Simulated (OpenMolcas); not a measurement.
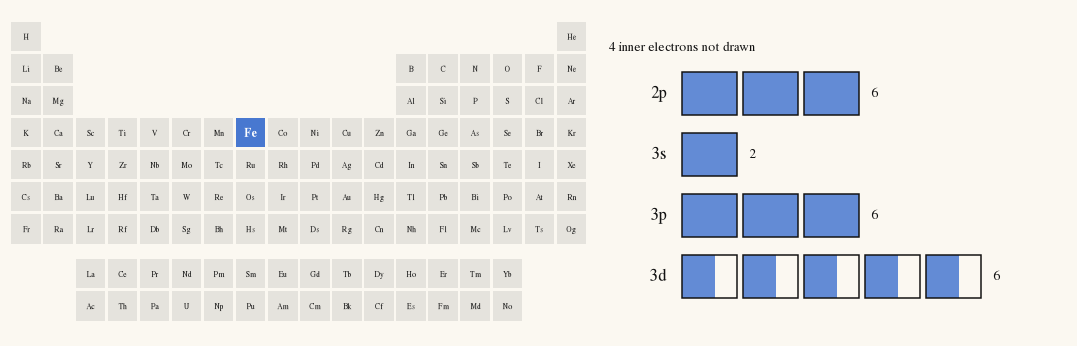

**Figure 1.** Left, the place of iron in the periodic table; right, the outer shells of the leading configuration of the lowest level: a box for each of the 2l + 1 orbitals, shaded by the share of the shell that is filled, with the electron count at the right.

**Run report: Fe²⁺, multiconfigurational calculation**

Fe²⁺, among 3 point charges of −1 e at 1.94 Å, trigonal planar (D3h), whose field is part of the energies. Computed at this level: state-averaged SS-CASPT2, IPEA shift 0.25, imaginary shift 0.1 hartree, closed shells 3s 3p correlated, active space 6 electrons in the shell 3d, basis ANO-RCC-VTZP, DKH2 scalar Hamiltonian, spin-orbit coupling by RASSI with atomic mean-field integrals (OpenMolcas).

## The program's output (extracts)
```
--- CASPT2 ---
Orbital specifications:
      -----------------------

      Symmetry species                           1
                                                 a
      Frozen orbitals                            5
      Inactive orbitals                          4
      Active orbitals                            5
      Secondary orbitals                        45
      Deleted orbitals                           0
      Number of basis functions                 59
Type of calculation                        SS-CASPT2
      Fock operator                              state-specific
      IPEA shift                                 0.25
      Real shift                                 0.00
      Imaginary shift                            0.10
      The input orbitals will be transformed to quasi-canonical
Reference energy:       -1272.1833918798
      E2 (Non-variational):      -0.4541593216
      Shift correction:          -0.0001481566
      E2 (Variational):          -0.4543074782
      Total energy:           -1272.6376993580
      Residual norm:              0.0000001275
      Reference weight:           0.94087
      Contributions to the CASPT2 correlation energy
      Active & Virtual Only:         -0.1370174713
      One Inactive Excited:          -0.2197053036
      Two Inactive Excited:          -0.0974365466
Reference energy:       -1272.1780654187
      E2 (Non-variational):      -0.4532696646
      Shift correction:          -0.0001587823
      E2 (Variational):          -0.4534284469
      Total energy:           -1272.6314938656
      Residual norm:              0.0000003637
      Reference weight:           0.94094
      Contributions to the CASPT2 correlation energy
      Active & Virtual Only:         -0.1363461904
      One Inactive Excited:          -0.2195083900
      Two Inactive Excited:          -0.0974150842
::    CASPT2 Root  1     Total energy:  -1272.63769936
::    CASPT2 Root  2     Total energy:  -1272.63149387
::    CASPT2 Root  3     Total energy:  -1272.63149401
::    CASPT2 Root  4     Total energy:  -1272.60907370
::    CASPT2 Root  5     Total energy:  -1272.60850961
--- CASPT2 ---
Orbital specifications:
      -----------------------

      Symmetry species                           1
                                                 a
      Frozen orbitals                            5
      Inactive orbitals                          4
      Active orbitals                            5
      Secondary orbitals                        45
      Deleted orbitals                           0
      Number of basis functions                 59
Type of calculation                        SS-CASPT2
      Fock operator                              state-specific
      IPEA shift                                 0.25
      Real shift                                 0.00
      Imaginary shift                            0.10
      The input orbitals will be transformed to quasi-canonical
Reference energy:       -1272.0762306320
      E2 (Non-variational):      -0.4637988114
      Shift correction:          -0.0001502520
      E2 (Variational):          -0.4639490634
      Total energy:           -1272.5401796953
      Residual norm:              0.0000000780
      Reference weight:           0.93935
      Contributions to the CASPT2 correlation energy
      Active & Virtual Only:         -0.1397485137
      One Inactive Excited:          -0.2314024293
      Two Inactive Excited:          -0.0926478684
Reference energy:       -1272.0762306320
      E2 (Non-variational):      -0.4637999750
      Shift correction:          -0.0001502428
      E2 (Variational):          -0.4639502178
      Total energy:           -1272.5401808498
      Residual norm:              0.0000000780
      Reference weight:           0.93935
      Contributions to the CASPT2 correlation energy
      Active & Virtual Only:         -0.1397484178
      One Inactive Excited:          -0.2314024817
      Two Inactive Excited:          -0.0926490756
::    CASPT2 Root  1     Total energy:  -1272.54017970
::    CASPT2 Root  2     Total energy:  -1272.54018085
::    CASPT2 Root  3     Total energy:  -1272.53936240
::    CASPT2 Root  4     Total energy:  -1272.53940355
::    CASPT2 Root  5     Total energy:  -1272.53998866
::    CASPT2 Root  6     Total energy:  -1272.54001071
::    CASPT2 Root  7     Total energy:  -1272.53743729
::    CASPT2 Root  8     Total energy:  -1272.53750990
::    CASPT2 Root  9     Total energy:  -1272.53341524
::    CASPT2 Root 10     Total energy:  -1272.53341486
::    CASPT2 Root 11     Total energy:  -1272.53275361
::    CASPT2 Root 12     Total energy:  -1272.53602462
::    CASPT2 Root 13     Total energy:  -1272.53602420
::    CASPT2 Root 14     Total energy:  -1272.53696188
::    CASPT2 Root 15     Total energy:  -1272.53240443
::    CASPT2 Root 16     Total energy:  -1272.53240647
::    CASPT2 Root 17     Total energy:  -1272.52681222
::    CASPT2 Root 18     Total energy:  -1272.52681129
::    CASPT2 Root 19     Total energy:  -1272.52684315
::    CASPT2 Root 20     Total energy:  -1272.52681125
::    CASPT2 Root 21     Total energy:  -1272.52357530
::    CASPT2 Root 22     Total energy:  -1272.51707717
::    CASPT2 Root 23     Total energy:  -1272.50987063
::    CASPT2 Root 24     Total energy:  -1272.50987097
::    CASPT2 Root 25     Total energy:  -1272.50772411
::    CASPT2 Root 26     Total energy:  -1272.50781359
::    CASPT2 Root 27     Total energy:  -1272.50532032
::    CASPT2 Root 28     Total energy:  -1272.50534032
::    CASPT2 Root 29     Total energy:  -1272.50460507
::    CASPT2 Root 30     Total energy:  -1272.50462626
--- CASPT2 ---
Orbital specifications:
      -----------------------

      Symmetry species                           1
                                                 a
      Frozen orbitals                            5
      Inactive orbitals                          4
      Active orbitals                            5
      Secondary orbitals                        45
      Deleted orbitals                           0
      Number of basis functions                 59
Type of calculation                        SS-CASPT2
      Fock operator                              state-specific
      IPEA shift                                 0.25
      Real shift                                 0.00
      Imaginary shift                            0.10
      The input orbitals will be transformed to quasi-canonical
Reference energy:       -1272.0312487665
      E2 (Non-variational):      -0.4690450580
      Shift correction:          -0.0001585720
      E2 (Variational):          -0.4692036300
      Total energy:           -1272.5004523965
      Residual norm:              0.0000004465
      Reference weight:           0.93789
      Contributions to the CASPT2 correlation energy
      Active & Virtual Only:         -0.1424626730
      One Inactive Excited:          -0.2365957301
      Two Inactive Excited:          -0.0899866550
Reference energy:       -1272.0312486559
      E2 (Non-variational):      -0.4692109447
      Shift correction:          -0.0001590239
      E2 (Variational):          -0.4693699686
      Total energy:           -1272.5006186245
      Residual norm:              0.0000004520
      Reference weight:           0.93784
      Contributions to the CASPT2 correlation energy
      Active & Virtual Only:         -0.1424815106
      One Inactive Excited:          -0.2367427821
      Two Inactive Excited:          -0.0899866521
::    CASPT2 Root  1     Total energy:  -1272.50045240
::    CASPT2 Root  2     Total energy:  -1272.50061862
::    CASPT2 Root  3     Total energy:  -1272.49527792
::    CASPT2 Root  4     Total energy:  -1272.49527626
::    CASPT2 Root  5     Total energy:  -1272.48701802
::    CASPT2 Root  6     Total energy:  -1272.48706055
::    CASPT2 Root  7     Total energy:  -1272.49447391
::    CASPT2 Root  8     Total energy:  -1272.49289548
::    CASPT2 Root  9     Total energy:  -1272.49289685
::    CASPT2 Root 10     Total energy:  -1272.48756201
::    CASPT2 Root 11     Total energy:  -1272.48755137
::    CASPT2 Root 12     Total energy:  -1272.49006008
::    CASPT2 Root 13     Total energy:  -1272.49003713
::    CASPT2 Root 14     Total energy:  -1272.48029311
::    CASPT2 Root 15     Total energy:  -1272.48029371
::    CASPT2 Root 16     Total energy:  -1272.47936966
::    CASPT2 Root 17     Total energy:  -1272.48154246
::    CASPT2 Root 18     Total energy:  -1272.48173782
::    CASPT2 Root 19     Total energy:  -1272.47992035
::    CASPT2 Root 20     Total energy:  -1272.47988497
::    CASPT2 Root 21     Total energy:  -1272.47933566
::    CASPT2 Root 22     Total energy:  -1272.47936632
::    CASPT2 Root 23     Total energy:  -1272.47448704
::    CASPT2 Root 24     Total energy:  -1272.47075777
::    CASPT2 Root 25     Total energy:  -1272.47073974
::    CASPT2 Root 26     Total energy:  -1272.45769860
::    CASPT2 Root 27     Total energy:  -1272.45769842
::    CASPT2 Root 28     Total energy:  -1272.44191347
::    CASPT2 Root 29     Total energy:  -1272.44668560
::    CASPT2 Root 30     Total energy:  -1272.44666612
```

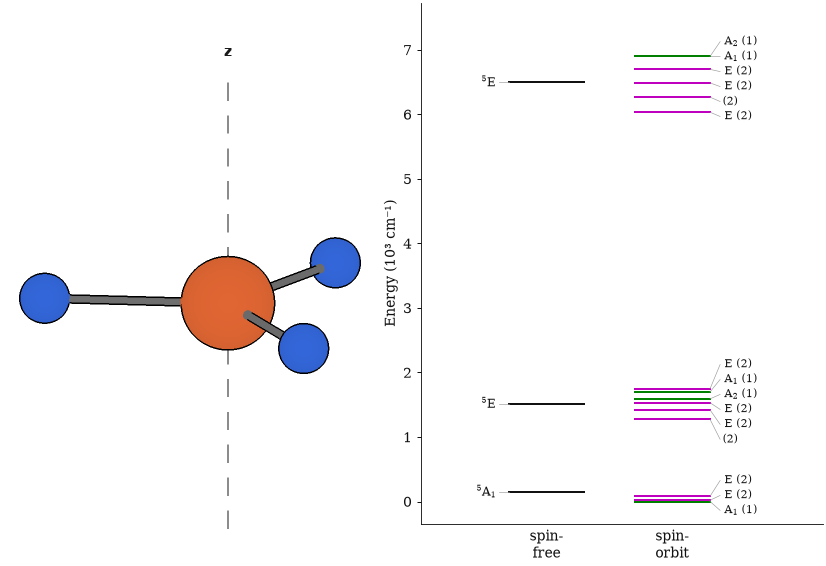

**Figure 2.** Fe²⁺ (3d⁶) among 3 point charges of −1 e at 1.94 Å, arranged as: trigonal planar (D3h), with its levels. Labels give the representation in O, Td, D4 or D3 as the site allows (double group for half-integer spin) where it could be assigned and, in brackets, the degeneracy; spin-free states, where drawn, share the zero of the spin-orbit levels. The ground level is A₁, non-degenerate, 100 % from states of spin multiplicity 5. The next level lies at 20 cm⁻¹ (E). The lowest spin-free state is ⁵A₁, from the free-ion D term; of the same spin there follow at 1,360 cm⁻¹ (⁵E) and 6,340 cm⁻¹ (⁵E) above it.

## The input
```
&GATEWAY
Coord
1

Fe 0.0 0.0 0.0
Basis=ANO-RCC-VTZP
Group=NoSym
NoMove
AngMom=0.0 0.0 0.0
AMFI
XField
3 Angstrom 0
1.940000 0.000000 0.000000 -1.000000
-0.970000 1.680089 0.000000 -1.000000
-0.970000 -1.680089 0.000000 -1.000000
&SEWARD
&RASSCF
FileOrb=start.orb
Symmetry=1
Spin=5
nActEl=6 0 0
Inactive=9
Ras2=5
CIRoot=5 5 1
SDav=5
CIMx=300
Iter=120 100
PrWF=0.3
OrbListing=Nothing
MaxOrb=0
>>> COPY $Project.JobIph JOB001
&RASSCF
FileOrb=start.orb
Symmetry=1
Spin=3
nActEl=6 0 0
Inactive=9
Ras2=5
CIRoot=45 45 1
SDav=45
CIMx=300
Iter=120 100
PrWF=0.3
OrbListing=Nothing
MaxOrb=0
>>> COPY $Project.JobIph JOB002
&RASSCF
FileOrb=start.orb
Symmetry=1
Spin=1
nActEl=6 0 0
Inactive=9
Ras2=5
CIRoot=50 50 1
SDav=50
CIMx=300
Iter=120 100
PrWF=0.3
OrbListing=Nothing
MaxOrb=0
>>> COPY $Project.JobIph JOB003
&RASSI
NrOfJobIphs=3 5 45 50
1 2 3 4 5
1 2 3 4 5 6 7 8 9 10 11 12 13 14 15 16 17 18 19 20 21 22 23 24 25 26 27
28 29 30 31 32 33 34 35 36 37 38 39 40 41 42 43 44 45
1 2 3 4 5 6 7 8 9 10 11 12 13 14 15 16 17 18 19 20 21 22 23 24 25 26 27
28 29 30 31 32 33 34 35 36 37 38 39 40 41 42 43 44 45 46 47 48 49 50
IphNames
JOB001
JOB002
JOB003
EJob
SpinOrbit
DIPRint=1.0
SOCoupling=1000.0
Subsets=2
Property=9
'ANGMOM' 1 'ANGMOM' 2 'ANGMOM' 3 'MLTPL  1' 1 'MLTPL  1' 2 'MLTPL  1' 3
'AMFI' 1 'AMFI' 2 'AMFI' 3
SOProperty=3
'ANGMOM' 1 'ANGMOM' 2 'ANGMOM' 3
>>> COPY JOB001 $Project.JobIph
&CASPT2
Multistate=5 1 2 3 4 5
NoMult
Frozen=5
IPEA=0.25
Imaginary=0.1
MaxIter=60
WThr=0.0 0.3 0.05
PrWF=0.5
NoMix
>>> COPY JOB002 $Project.JobIph
&CASPT2
Multistate=45 1 2 3 4 5 6 7 8 9 10 11 12 13 14 15 16 17 18 19 20 21 22
23 24 25 26 27 28 29 30 31 32 33 34 35 36 37 38 39 40 41 42 43 44 45
NoMult
Frozen=5
IPEA=0.25
Imaginary=0.1
MaxIter=60
WThr=0.0 0.3 0.05
PrWF=0.5
NoMix
>>> COPY JOB003 $Project.JobIph
&CASPT2
Multistate=50 1 2 3 4 5 6 7 8 9 10 11 12 13 14 15 16 17 18 19 20 21 22
23 24 25 26 27 28 29 30 31 32 33 34 35 36 37 38 39 40 41 42 43 44 45 46
47 48 49 50
NoMult
Frozen=5
IPEA=0.25
Imaginary=0.1
MaxIter=60
WThr=0.0 0.3 0.05
PrWF=0.5
NoMix
```

The file start.orb holds starting orbitals from an earlier step. A driver script formed the levels outside the program, from RASSI's spin-orbit matrix and the CASPT2 energies (for multi-state variants, the effective Hamiltonian), averaged over the components of each term or state. The log and the time are those of the CASPT2 step.

Command:
```bash
OMP_NUM_THREADS=1 MOLCAS_MEM=1689 MOLCAS_PROJECT=a pymolcas a.inp > a.log  # once for each step of the input, in one work folder
```

## Summary

- outcome: converged
- energy of the lowest spin-free term: −1272.63770 hartree
- energy of the lowest spin-orbit level: −1272.63840 hartree
- CASPT2 correlation energy: −0.4543 hartree
- largest spread among components of a term: 123.8 cm⁻¹
- lowest reference weight: 0.927
- hardware: 1 thread of Arm Neoverse V1, 24 GiB of memory available, shared host
- wall time: 27 s

## Remarks

The components of ⁵E, which symmetry makes degenerate, are split by 124 cm⁻¹ in CASPT2. This is an artefact; the levels of such states rest on averages and are uncertain by about as much. To bear in mind: point charges lack covalency, field too small at true ligand charges; small active space favours high spin, ground spin may be wrong.
